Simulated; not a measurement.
# CsBr: electron bands

CsBr (space group Pm3̄m, No. 221), with a = 4.286 Å. These bands were taken from a PBEsol calculation with spin–orbit coupling by the program (a plane-wave cutoff of 420 eV and 5 × 5 × 5 k-points). Dots are the computed points. Zero is the top of the valence band.

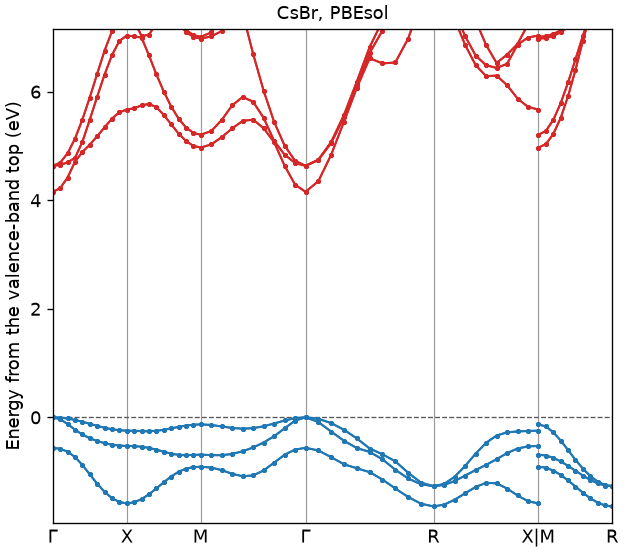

Both band edges lie at Γ on this path. The gap is 4.15 eV and direct on this path, to within 0.01 eV. The top valence bands (3 of them) reach down to −1.6 eV. Gaps from PBEsol tend to fall short of measured ones, often by a third or more.

| point | highest filled (eV) | lowest empty (eV) | difference (eV) |
| --- | --- | --- | --- |
| Γ | 0.00 | 4.15 | 4.15 |
| X | −0.25 | 5.67 | 5.91 |
| M | −0.13 | 4.97 | 5.10 |
| R | −1.27 | 7.97 | 9.24 |

Some of these levels lie outside the frame of the plot.

The run (SCF, optical response and bands, PBEsol, spin-orbit, CsBr, 2 atoms, k-mesh 5×5×5, cutoff 420 eV, dense mesh 8×8×8) took 90 s on 4 threads of Arm Neoverse N1, shared host.
